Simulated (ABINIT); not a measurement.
# AlN (P6_3/mmc): G0W0 in ABINIT against the screening cutoff in the self-energy, part 2 of 2

Aim: move the screening cutoff in the self-energy of a G0W0 run on AlN (P6_3/mmc) over a wide range.

ABINIT 10.8.3; LDA and many-body steps on it, plane waves. Known limits of the many-body steps: not at the basis limit; coarse k mesh.

So far. Step 2 (Screening, 3×3×2 mesh, 72 bands, screening to 176.9 eV): Local fields lower ε∞ by 9 %. On a Γ-centred mesh this coarse the value itself is usually too large, while a short band sum pulls it down. Step 5 (2.3 Ha): The gap on the mesh goes from 3.30 eV to 4.32 eV, a correction of +1.03 eV.

### Step 6. 3.2 Ha

Level of this step: G0W0 on LDA, plane waves, norm-conserving pseudopotentials (ABINIT).

Input file run.abi:

```
acell 3*1.0 Angstrom
rprim 
  3.312115741816 -0.000000000004 0.000000000000
  -1.656057870905 2.868376372688 0.000000000000
  0.000000000000 0.000000000000 4.187563000000
ntypat 2
znucl 13 7
natom 4
typat 1 1 2 2
xred 
  0.333333333333 0.666666666667 0.750000000000
  0.666666666667 0.333333333333 0.250000000000
  0.333333333333 0.666666666667 0.250000000000
  0.666666666667 0.333333333333 0.750000000000
pp_dirpath "pseudos"
pseudos "Al.upf, N.upf"
ecut 36
ngkpt 3 3 2
nshiftk 1
shiftk 0 0 0
kptopt 1
chksymbreak 0
istwfk *1
occopt 1
irdwfk 1
optdriver 4
nband 72
gwcalctyp 0
ecutsigx 36
symsigma 1
nkptgw 1
kptgw 
  0.0000000000 0.0000000000 0.0000000000
bdgw 
  6 10
ecuteps 3.2
irdscr 1
ppmodel 1
indata_prefix "in"
outdata_prefix "out"
tmpdata_prefix "tmp"
```

The run is started by

```bash
OMP_NUM_THREADS=1 mpirun -n 4 abinit run.abi > log
```

The program printed:

```text
.Version 10.8.3 of ABINIT. v10.8.2 released Aug 2026.

 Symmetries : space group P6_3/m m c (#194); Bravais hP (primitive hexag.)
[... echo of the input left out ...]
== DATASET  1 ==================================================================
-   mpi_nproc: 4, omp_nthreads: 1 (-1 if OMP is not activated)

--- !DatasetInfo
iteration_state: {dtset: 1, }
dimensions: {natom: 4, nkpt: 6, mband: 72, nsppol: 1, nspinor: 1, nspden: 1, mpw: 2794, }
cutoff_energies: {ecut:  36.0, pawecutdg:  -1.0, }
[...]
8   7.479 -17.371 -20.916   3.245   0.800  -0.250 -17.610  -0.240   7.239
        9  10.777 -12.544  -7.617  -3.872   0.824  -0.214 -11.675   0.869  11.645
       10  11.740 -10.531  -5.315  -4.071   0.832  -0.202  -9.578   0.952  12.692

== END DATASET(S) ==============================================================
================================================================================

 -outvars: echo values of variables after computation  --------
           etotal      0.0000000000E+00
            nband          72
             nkpt           6
          spgroup         194
 [... the other variables as echoed above ...]

 Calculation completed.
```

The job ended after 2.1 s (4 MPI ranks of Arm Neoverse V2, shared host; peak memory 0.11 GiB).

This step gave:

| Quantity | Value |
| --- | --- |
| G0W0 gap on the points computed | 4.406 eV |
| starting gap on the mesh | 3.298 eV |
| k of the valence top | 0, 0, 0 |
| k of the conduction bottom | 0, 0, 0 |
| least direct G0W0 gap on the computed points | 4.406 eV |

Against the run before, the gap moves by +0.082 eV.

### Step 7. 4.9 Ha

Changes to run.abi since step 6:

```diff
@@ -35,3 +35,3 @@
   6 10
-ecuteps 3.2
+ecuteps 4.9
 irdscr 1
```

The program printed:

```text
.Version 10.8.3 of ABINIT. v10.8.2 released Aug 2026.

 Symmetries : space group P6_3/m m c (#194); Bravais hP (primitive hexag.)
[... echo of the input left out ...]
== DATASET  1 ==================================================================
-   mpi_nproc: 4, omp_nthreads: 1 (-1 if OMP is not activated)

--- !DatasetInfo
iteration_state: {dtset: 1, }
dimensions: {natom: 4, nkpt: 6, mband: 72, nsppol: 1, nspinor: 1, nspden: 1, mpw: 2794, }
cutoff_energies: {ecut:  36.0, pawecutdg:  -1.0, }
[...]
8   7.479 -17.371 -20.916   3.171   0.796  -0.257 -17.668  -0.297   7.182
        9  10.777 -12.544  -7.617  -3.817   0.819  -0.220 -11.635   0.909  11.686
       10  11.740 -10.531  -5.315  -4.083   0.831  -0.203  -9.589   0.941  12.681

== END DATASET(S) ==============================================================
================================================================================

 -outvars: echo values of variables after computation  --------
           etotal      0.0000000000E+00
            nband          72
             nkpt           6
          spgroup         194
 [... the other variables as echoed above ...]

 Calculation completed.
```

The job ended after 2.3 s (4 MPI ranks; peak memory 0.11 GiB).

This step gave:

```yaml
g0w0_gap_on_the_points_computed: 4.504 eV
starting_gap_on_the_mesh: 3.298 eV
k_of_the_valence_top: 0, 0, 0
k_of_the_conduction_bottom: 0, 0, 0
least_direct_g0w0_gap_on_the_computed_points: 4.504 eV
```

Against the run before, the gap moves by +0.098 eV.

### Step 8. 6.5 Ha

Changes to run.abi since step 7:

```diff
@@ -35,3 +35,3 @@
   6 10
-ecuteps 4.9
+ecuteps 6.5
 irdscr 1
```

The program printed:

```text
.Version 10.8.3 of ABINIT. v10.8.2 released Aug 2026.

 Symmetries : space group P6_3/m m c (#194); Bravais hP (primitive hexag.)
[... echo of the input left out ...]
== DATASET  1 ==================================================================
-   mpi_nproc: 4, omp_nthreads: 1 (-1 if OMP is not activated)

--- !DatasetInfo
iteration_state: {dtset: 1, }
dimensions: {natom: 4, nkpt: 6, mband: 72, nsppol: 1, nspinor: 1, nspden: 1, mpw: 2794, }
cutoff_energies: {ecut:  36.0, pawecutdg:  -1.0, }
[...]
8   7.479 -17.371 -20.916   3.156   0.793  -0.261 -17.679  -0.309   7.170
        9  10.777 -12.544  -7.617  -3.810   0.817  -0.224 -11.632   0.912  11.689
       10  11.740 -10.531  -5.315  -4.077   0.830  -0.204  -9.586   0.945  12.685

== END DATASET(S) ==============================================================
================================================================================

 -outvars: echo values of variables after computation  --------
           etotal      0.0000000000E+00
            nband          72
             nkpt           6
          spgroup         194
 [... the other variables as echoed above ...]

 Calculation completed.
```

Elapsed: 3 s, on 4 MPI ranks; peak memory 0.13 GiB.

Numbers from this step:

```
G0W0 gap on the points computed              : 4.519 eV
starting gap on the mesh                     : 3.298 eV
k of the valence top                         : 0, 0, 0
k of the conduction bottom                   : 0, 0, 0
least direct G0W0 gap on the computed points : 4.519 eV
```

Against the run before, the gap moves by +0.015 eV.

### Step 9. Side by side

Times are wall times on 4 MPI ranks of Arm Neoverse V2, shared host, good to a factor of about two. A run's time includes the screening step that it read.

```csv
run,mesh,bands,screening cutoff (eV),DFT gap (eV),gap on the mesh (eV),direct (eV),ε∞ used,time
0.7 Ha,3×3×2,72,19,3.298,4.855,4.855,4.81,6.4 s
1.3 Ha,3×3×2,72,35.4,3.298,4.328,4.328,4.81,6.4 s
2.3 Ha,3×3×2,72,62.6,3.298,4.324,4.324,4.81,6.4 s
3.2 Ha,3×3×2,72,87.1,3.298,4.406,4.406,4.81,6.5 s
4.9 Ha,3×3×2,72,133.3,3.298,4.504,4.504,4.81,6.7 s
6.5 Ha,3×3×2,72,176.9,3.298,4.519,4.519,4.81,7.4 s
```

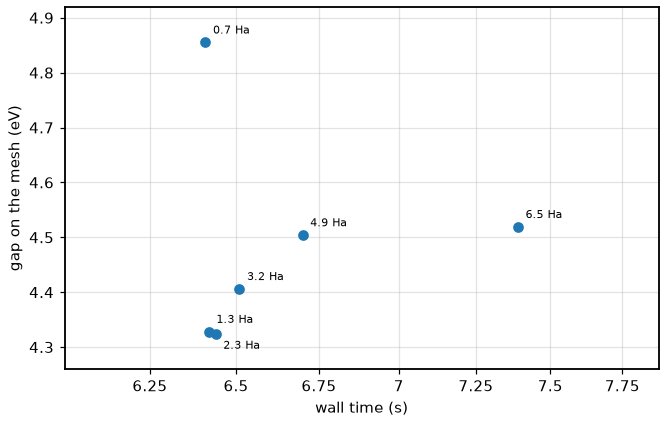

Result against wall time.

### Step 10. Summary of results

| Property | Result |
| --- | --- |
| 0.7 Ha | 4.855 eV |
| 1.3 Ha | 4.328 eV |
| 2.3 Ha | 4.324 eV |
| 3.2 Ha | 4.406 eV |
| 4.9 Ha | 4.504 eV |
| 6.5 Ha | 4.519 eV |
| known limits | not at the basis limit; coarse k mesh |

In words: The setting moved: screening cutoff in the self-energy. From 0.7 Ha to 6.5 Ha the gap moves by −0.34 eV, not steadily: it passes through 4.32 eV. The last step still moves it by +0.015 eV. Bands and screening cutoff are coupled, so a series along one setting does not show full convergence. Bands and cutoff are finite, so the gap is not at the basis limit. The miss can reach some tenths of an eV and take either sign; the mesh is an error of its own. In the G0W0 runs levels were corrected at 1 k point alone, so a gap called «on the mesh» is the least over those, and an edge elsewhere would be missed. The 3×3×2 mesh is coarse for this cell, which bears on the long-range parts of exchange and screening.

[Paths, hosts, dates, memory and timing lines, banners, echoed tables and standing remarks are left out of the program output.]

[Logs are printed without paths, hosts, clocks, repeated set-up lines and the standing remarks that a program may print on its own settings, such as how far it seeks lower states.]

[Runs of the session that timed out or met a known fault of the program may be left out.]

[Hosts, paths, dates, database ids (printed as entryN), source tags and the programs' standing remarks are cut or masked in the printed files.]

[G0W0 gaps are taken among the corrected bands and points alone; a level outside them can change the order at an edge.]

[Where the unnamed code stands beside ABINIT at settings called matched, ABINIT's density can come from a denser mesh and the files from another edition; pairs whose starting gaps differed by over 0.03 eV were left out, so agreement reads better than it is.]
